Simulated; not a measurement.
**Br3H2NSi: Born-Oppenheimer dynamics**

What does Br3H2NSi do in its first 60 fs with a Langevin thermostat, with the temperature set to 1000 K?

Computed with an electronic-structure code, Gaussian basis. Level: PBE/6-31G* with D3(BJ) dispersion.

## 1. The geometry

The structure was relaxed beforehand with PBE0-D4 in a triple-zeta def2 set.

SMILES `N[Si](Br)(Br)Br`, 7 atoms, charge 0, spin multiplicity 1.

Atoms are counted from 1 here; the program's logs count them from 0.

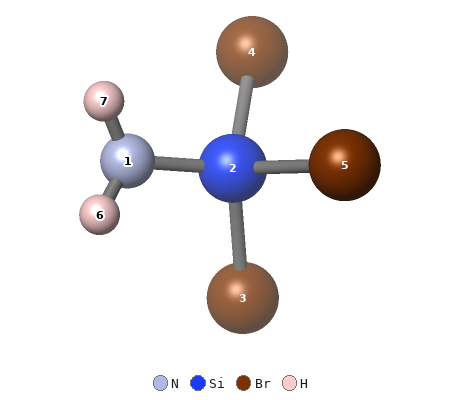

The structure; nitrogen light blue, silicon blue, bromine brown, hydrogen pink; atoms are numbered from 1 in the order of the file.

## 2. The run

File in.yaml:

```yaml
crystal:
  periodic: [false, false, false]
  atoms:
    - {symbol: N, position_ang: [0.142483, 0.326817, 1.082039]}
    - {symbol: Si, position_ang: [-0.104374, -0.223577, -0.492560]}
    - {symbol: Br, position_ang: [0.526082, -2.330491, -0.577692]}
    - {symbol: Br, position_ang: [-2.243977, -0.000607, -0.957504]}
    - {symbol: Br, position_ang: [1.022832, 0.860586, -2.061775]}
    - {symbol: H, position_ang: [0.998374, 0.112784, 1.568360]}
    - {symbol: H, position_ang: [-0.280319, 1.186588, 1.393332]}
basis:
  gaussian: {orbitals: "6-31G*"}
hamiltonian: {xc: {name: PBE}, dispersion: d3bj}
md: {timestep: 2 fs, n_steps: 30, ensemble: nvt_langevin, temperature: 1000, initial_velocities: maxwell_boltzmann, friction: 0.01, seed: 365}
```

Command:

```
> dft run in.yaml --threads 4 --pin off --events-out ev --progress --plain --max-ram 11315MiB
```

Output:

```text
Functional definition: PBE
  name "PBE"
  cite "Perdew, Burke & Ernzerhof, Phys. Rev. Lett. 77, 3865 (1996) doi:10.1103/PhysRevLett.77.3865"
  parent pbe
  parameter kappa = 0.804
  parameter beta = 0.06672455060314922
  exchange = pbe_x(kappa = kappa, mu = beta*pi^2/3)
  correlation = pbe_c(beta = beta)
1532 factors; their error is unknown
mean field evaluation 1: about -219474.3989 eV, gradient 6.1e1 eV
mean field evaluation 2: about -219441.9401 eV, gradient 1.2e2 eV
mean field evaluation 4: about -219481.4975 eV, gradient 9.3e0 eV
mean field evaluation 8: about -219481.6795 eV, gradient 2.1e-1 eV
mean field evaluation 16: about -219481.6204 eV, gradient 3.7e-4 eV
mean field -219481.62036826 eV, -8065.8007785479 hartree, gradient 2.6e-5 eV, S^2 0.000000; 0 other end points of the search recorded, 0 dependent functions left out
the calculation of the forces begins
reference -219481.62040197 eV, -8065.8007797867 hartree; 64, 64 occupied and 79, 79 virtual orbitals, 1532 factors
md step     0: t =     0.00 fs  T =   857.1 K  F+E_penalty+E_count = -219481.90017037 eV  E_kin = 0.775560 eV  (28 SCF iters)
these checks for a lower state are left out or cut short: starts, cluster_reference, orbital_swaps, neighbouring_geometries, increment
1532 factors; their error is unknown
mean field -219481.54415640 eV, -8065.7979778137 hartree, gradient 6.6e-6 eV, S^2 0.000000; 0 other end points of the search recorded, 0 dependent functions left out
the calculation of the forces begins
reference -219481.54419012 eV, -8065.7979790529 hartree; 64, 64 occupied and 79, 79 virtual orbitals, 1532 factors
md step     1: t =     2.00 fs  T =   757.6 K  F+E_penalty+E_count = -219481.82253953 eV  E_kin = 0.685520 eV  (30 SCF iters, 3 dispersion substeps)
these checks for a lower state are left out or cut short: starts, cluster_reference, orbital_swaps, neighbouring_geometries, increment
1532 factors; their error is unknown
mean field evaluation 32: about -219481.5135 eV, gradient 6.5e-6 eV
mean field -219481.51346622 eV, -8065.7968499706 hartree, gradient 6.5e-6 eV, S^2 0.000000; 0 other end points of the search recorded, 0 dependent functions left out
the calculation of the forces begins
reference -219481.51349992 eV, -8065.7968512089 hartree; 64, 64 occupied and 79, 79 virtual orbitals, 1532 factors
md step     2: t =     4.00 fs  T =   710.7 K  F+E_penalty+E_count = -219481.79110317 eV  E_kin = 0.643013 eV  (30 SCF iters, 3 dispersion substeps)
[... from here on, the SCF cycles and remarks between the steps are left out ...]
md step     3: t =     6.00 fs  T =   746.9 K  F+E_penalty+E_count = -219481.78665378 eV  E_kin = 0.675781 eV  (30 SCF iters, 3 dispersion substeps)
md step     4: t =     8.00 fs  T =   531.0 K  F+E_penalty+E_count = -219481.64556323 eV  E_kin = 0.480480 eV  (30 SCF iters, 3 dispersion substeps)
md step     5: t =    10.00 fs  T =   512.2 K  F+E_penalty+E_count = -219481.64560668 eV  E_kin = 0.463477 eV  (30 SCF iters, 3 dispersion substeps)
md step     6: t =    12.00 fs  T =   559.4 K  F+E_penalty+E_count = -219481.55478774 eV  E_kin = 0.506162 eV  (30 SCF iters, 3 dispersion substeps)
md step     7: t =    14.00 fs  T =   478.2 K  F+E_penalty+E_count = -219481.53267128 eV  E_kin = 0.432715 eV  (31 SCF iters, 3 dispersion substeps)
md step     8: t =    16.00 fs  T =   595.6 K  F+E_penalty+E_count = -219481.55950863 eV  E_kin = 0.538938 eV  (31 SCF iters, 3 dispersion substeps)
md step     9: t =    18.00 fs  T =   600.1 K  F+E_penalty+E_count = -219481.56560205 eV  E_kin = 0.542948 eV  (30 SCF iters, 3 dispersion substeps)
md step    10: t =    20.00 fs  T =   708.9 K  F+E_penalty+E_count = -219481.62465438 eV  E_kin = 0.641465 eV  (31 SCF iters, 3 dispersion substeps)
md step    11: t =    22.00 fs  T =   709.0 K  F+E_penalty+E_count = -219481.54618825 eV  E_kin = 0.641541 eV  (31 SCF iters, 3 dispersion substeps)
md step    12: t =    24.00 fs  T =   577.0 K  F+E_penalty+E_count = -219481.53150119 eV  E_kin = 0.522101 eV  (31 SCF iters, 3 dispersion substeps)
md step    13: t =    26.00 fs  T =   507.5 K  F+E_penalty+E_count = -219481.40133046 eV  E_kin = 0.459223 eV  (30 SCF iters, 3 dispersion substeps)
md step    14: t =    28.00 fs  T =   578.7 K  F+E_penalty+E_count = -219481.40018819 eV  E_kin = 0.523630 eV  (30 SCF iters, 3 dispersion substeps)
md step    15: t =    30.00 fs  T =   469.5 K  F+E_penalty+E_count = -219481.33037318 eV  E_kin = 0.424796 eV  (30 SCF iters, 3 dispersion substeps)
md step    16: t =    32.00 fs  T =   345.3 K  F+E_penalty+E_count = -219481.16005171 eV  E_kin = 0.312474 eV  (31 SCF iters, 3 dispersion substeps)
md step    17: t =    34.00 fs  T =   372.8 K  F+E_penalty+E_count = -219481.23550095 eV  E_kin = 0.337351 eV  (31 SCF iters, 3 dispersion substeps)
md step    18: t =    36.00 fs  T =   338.9 K  F+E_penalty+E_count = -219481.10816180 eV  E_kin = 0.306645 eV  (31 SCF iters, 3 dispersion substeps)
md step    19: t =    38.00 fs  T =   644.5 K  F+E_penalty+E_count = -219481.40327751 eV  E_kin = 0.583196 eV  (31 SCF iters, 3 dispersion substeps)
md step    20: t =    40.00 fs  T =   680.7 K  F+E_penalty+E_count = -219481.44890215 eV  E_kin = 0.615897 eV  (31 SCF iters, 3 dispersion substeps)
md step    21: t =    42.00 fs  T =   783.1 K  F+E_penalty+E_count = -219481.53775348 eV  E_kin = 0.708606 eV  (31 SCF iters, 3 dispersion substeps)
md step    22: t =    44.00 fs  T =   849.8 K  F+E_penalty+E_count = -219481.66932133 eV  E_kin = 0.768908 eV  (30 SCF iters, 3 dispersion substeps)
md step    23: t =    46.00 fs  T =   623.0 K  F+E_penalty+E_count = -219481.45899164 eV  E_kin = 0.563728 eV  (31 SCF iters, 3 dispersion substeps)
md step    24: t =    48.00 fs  T =   689.5 K  F+E_penalty+E_count = -219481.56064489 eV  E_kin = 0.623865 eV  (30 SCF iters, 3 dispersion substeps)
md step    25: t =    50.00 fs  T =   614.9 K  F+E_penalty+E_count = -219481.37052850 eV  E_kin = 0.556360 eV  (30 SCF iters, 3 dispersion substeps)
md step    26: t =    52.00 fs  T =   671.0 K  F+E_penalty+E_count = -219481.49507159 eV  E_kin = 0.607142 eV  (31 SCF iters, 3 dispersion substeps)
md step    27: t =    54.00 fs  T =   600.4 K  F+E_penalty+E_count = -219481.34960566 eV  E_kin = 0.543287 eV  (29 SCF iters, 3 dispersion substeps)
md step    28: t =    56.00 fs  T =   634.4 K  F+E_penalty+E_count = -219481.40322985 eV  E_kin = 0.574041 eV  (31 SCF iters, 3 dispersion substeps)
md step    29: t =    58.00 fs  T =   663.1 K  F+E_penalty+E_count = -219481.33352643 eV  E_kin = 0.600024 eV  (30 SCF iters, 3 dispersion substeps)
these checks for a lower state are left out or cut short: starts, cluster_reference, orbital_swaps, neighbouring_geometries, increment
1532 factors; their error is unknown
mean field -219481.03551036 eV, -8065.7792854167 hartree, gradient 7.8e-6 eV, S^2 0.000000; 0 other end points of the search recorded, 0 dependent functions left out
the calculation of the forces begins
reference -219481.03554391 eV, -8065.7792866496 hartree; 64, 64 occupied and 79, 79 virtual orbitals, 1532 factors
1532 factors; their error is unknown
mean field evaluation 256: about -219479.8676 eV, gradient 2.0e1 eV
mean field -219481.03551036 eV, -8065.7792854166 hartree, gradient 1.4e-5 eV, S^2 0.000000; 1 other end points of the search recorded, 0 dependent functions left out
the calculation of the forces begins
reference -219481.03554391 eV, -8065.7792866496 hartree; 64, 64 occupied and 79, 79 virtual orbitals, 1532 factors
md step    30: t =    60.00 fs  T =   702.3 K  F+E_penalty+E_count = -219481.30904805 eV  E_kin = 0.635450 eV  (32 SCF iters, 3 dispersion substeps)
Total energy: -219481.30908160 eV, -8065.7893389744 hartree
Atom 0 at     0.003595     0.246040     1.344925 Å, force     1.166072     2.015390     0.342414 eV/Å
Atom 1 at    -0.077238    -0.221640    -0.432954 Å, force    -0.628840     2.321526     1.911334 eV/Å
Atom 2 at     0.558237    -2.232786    -0.500636 Å, force     0.461625    -2.155440     0.090191 eV/Å
Atom 3 at    -2.161677     0.120036    -1.216076 Å, force     0.108624    -0.116526     0.436859 eV/Å
Atom 4 at     1.149252     0.802582    -1.979429 Å, force     0.431445     0.473939    -0.112244 eV/Å
Atom 5 at     0.940022     0.053345     1.885120 Å, force    -1.852328     0.063634    -1.534071 eV/Å
Atom 6 at    -0.224139     1.302926     1.631666 Å, force     0.313402    -2.602523    -1.134485 eV/Å
Dipole moment:     0.233777     0.170316     0.416536 e Å
```

It took 61 s on 4 threads of Intel Xeon Platinum 8488C, shared host.

## 3. The trajectory

One row in 2; energies are counted from the first frame:

| time (fs) | T (K) | potential (meV) | Si2–Br3 (Å) |
| --- | --- | --- | --- |
| 0.0 | 857 | 0.0 | 2.201 |
| 4.0 | 711 | 109.1 | 2.211 |
| 8.0 | 531 | 254.6 | 2.224 |
| 12.0 | 559 | 345.4 | 2.239 |
| 16.0 | 596 | 340.7 | 2.264 |
| 20.0 | 709 | 275.5 | 2.299 |
| 24.0 | 577 | 368.7 | 2.333 |
| 28.0 | 579 | 500.0 | 2.357 |
| 32.0 | 345 | 740.1 | 2.373 |
| 36.0 | 339 | 792.0 | 2.366 |
| 40.0 | 681 | 451.3 | 2.337 |
| 44.0 | 850 | 230.8 | 2.287 |
| 48.0 | 689 | 339.5 | 2.234 |
| 52.0 | 671 | 405.1 | 2.182 |
| 56.0 | 634 | 496.9 | 2.140 |
| 60.0 | 702 | 591.1 | 2.110 |

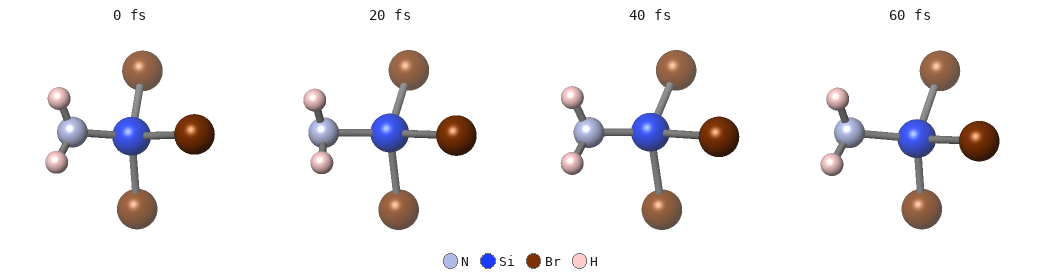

Four frames; sticks are those of the first frame.

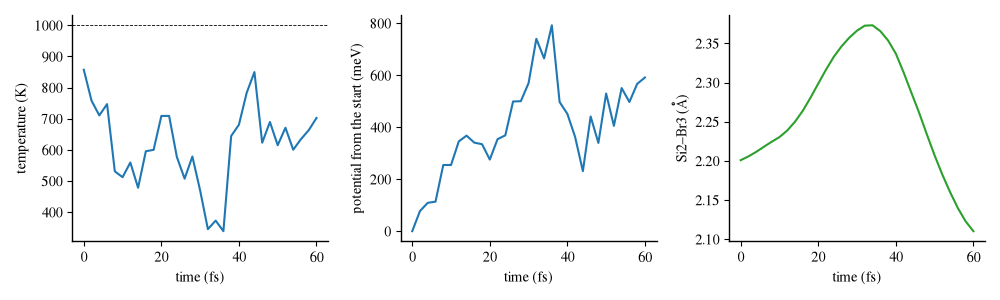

Temperature (the set value dashed), potential energy and the bond that swings most.

Positions (Å) and forces (eV/Å) at 60.0 fs:

```xyz
7

N     0.004    0.246    1.345    1.166    2.015    0.342
Si   -0.077   -0.222   -0.433   -0.629    2.322    1.911
Br    0.558   -2.233   -0.501    0.462   -2.155    0.090
Br   -2.162    0.120   -1.216    0.109   -0.117    0.437
Br    1.149    0.803   -1.979    0.431    0.474   -0.112
H     0.940    0.053    1.885   -1.852    0.064   -1.534
H    -0.224    1.303    1.632    0.313   -2.603   -1.134
```

## 4. Results

| quantity | value |
| --- | --- |
| length | 30 steps of 2.0 fs |
| temperature, first and last frame | 857, 702 K |
| temperature, second half | mean 605 K, from 339 to 850 K |
| swing of the potential | 792 meV |
| range of Si2–Br3 | 2.110 to 2.373 Å |

The temperature starts at 857 K and ranges from 339 to 857 K; in so small a system it swings widely. The first value differs from the one set because the log counts other degrees of freedom than the draw of velocities did. Si2–Br3 swings most, by 0.26 Å; no bond breaks. A run of 60 fs gives no averages.
